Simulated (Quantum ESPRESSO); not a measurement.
# How the atoms of K₂Te vibrate

K₂Te in the cubic space group Fm3̄m; a = 7.923 Å. The arrows show how the atoms move in two of the vibrations at the zone centre; half a period later all arrows turn round. Modes computed with LDA in Quantum ESPRESSO (a plane-wave cutoff of 1116 eV and 6 × 6 × 6 k-points), at the computed lattice constants.

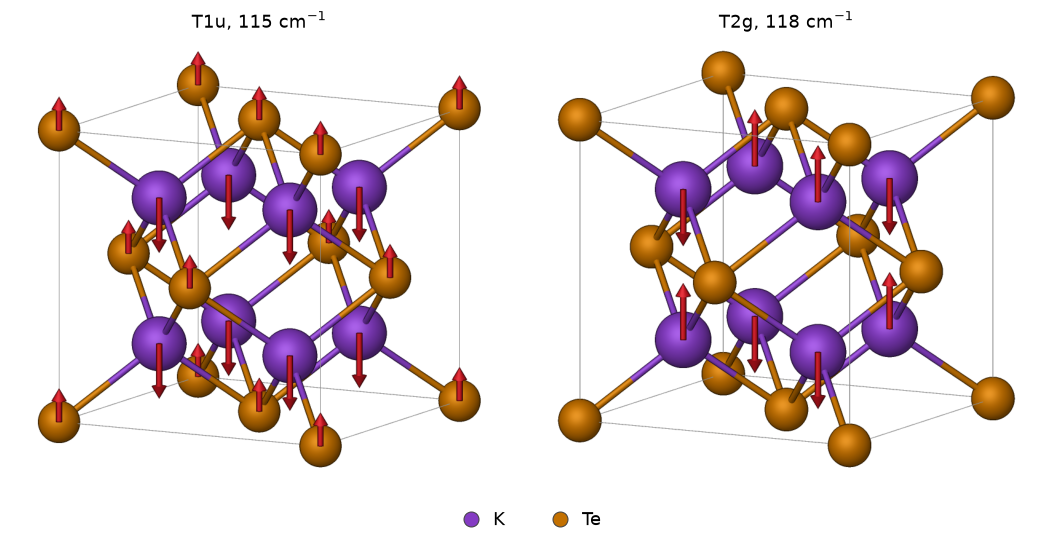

The T1u mode at 115 cm⁻¹ is threefold, so the motion can also point elsewhere; in it K has 62 % of the kinetic energy. It absorbs infrared light. The T2g mode at 118 cm⁻¹ is threefold, so the motion can also point elsewhere; in it only K atoms move. It is seen in Raman scattering. For polar vibrations these are the transverse frequencies; the longitudinal partner, which the crystal's own electric field lifts, lies higher.

Wall times in the study that this comes from, which may hold more runs than are used here (LDA, K2Te, 3 atoms, k-mesh 6×6×6, cutoff 82 Ry), on shared hosts:

| program | run | hardware | wall time |
| --- | --- | --- | --- |
| Quantum ESPRESSO's pw.x | SCF | 4 MPI ranks of Arm Neoverse V1 | 23 s |
| Quantum ESPRESSO's ph.x | phonons by linear response | 4 MPI ranks of Arm Neoverse V1 | 27 min |
| Quantum ESPRESSO's dynmat.x | zone-centre modes, IR and Raman | 1 thread of Arm Neoverse V1 | 0.46 s |

Each time is that of one step. Some steps read the files of earlier runs, which need not all be listed here.

[This study's Quantum ESPRESSO runs used a patched development version (8.0dev).]
